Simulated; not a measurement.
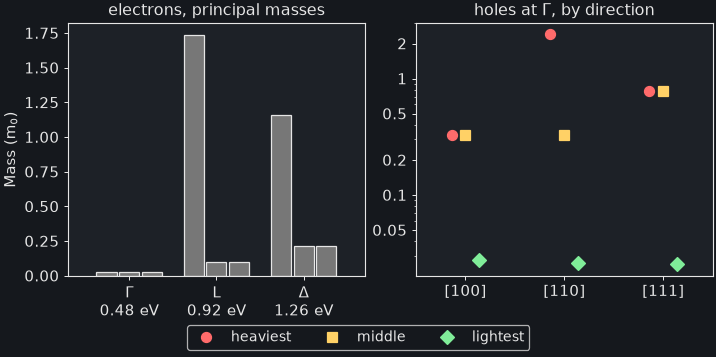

Effective masses at the band extrema of zincblende GaAs, space group F-43m (No. 216), 2 atoms in the primitive cell, in a cell relaxed beforehand (cubic a = 5.603 Å), in units of the free-electron mass, from finite differences of the levels. Left, the three principal masses of each conduction valley, with its energy above the valence top; right, the masses of the bands that meet at the valence top. Δ is the valley on the line from Γ to X.

Level of theory: LDA, all-electron LAPW, no spin polarisation, no spin-orbit coupling, 8×8×8 k mesh, fixed occupations.

> What are the masses of the lowest valley?

It lies at Γ, 0.48 eV above the valence top, and is isotropic with m* = 0.028.

> How do the hole masses depend on direction?

Along [100] 0.331, 0.331 and 0.0279; along [110] 2.41, 0.331 and 0.026; along [111] 0.778, 0.778 and 0.0254.

| valley | energy (eV) | valleys | m1 | m2 | m3 |
| --- | --- | --- | --- | --- | --- |
| Γ | 0.48 | 1 | 0.028 | 0.028 | 0.028 |
| L | 0.92 | 4 | 1.74 | 0.0983 | 0.0983 |
| Δ | 1.26 | 6 | 1.16 | 0.212 | 0.212 |

Spin-orbit coupling is left out, which matters for As. LDA, GGA and most meta-GGA functionals understate gaps. Without spin-orbit coupling the bands that meet at the top aren't the heavy and light holes of experiment. An understated gap makes light masses too light.

A run of the calculation behind this (2 atoms in its input) took 12 s of wall time on one thread of Intel Xeon 6975P-C (Granite Rapids), with a peak memory of 0.34 GiB. Launch command: `dft run input.yaml --threads 1 --pin off --max-ram 3072MiB --backend cpu --events-out ev --progress --plain --runs-dir out`. The host was shared with other jobs. The program was a development build.
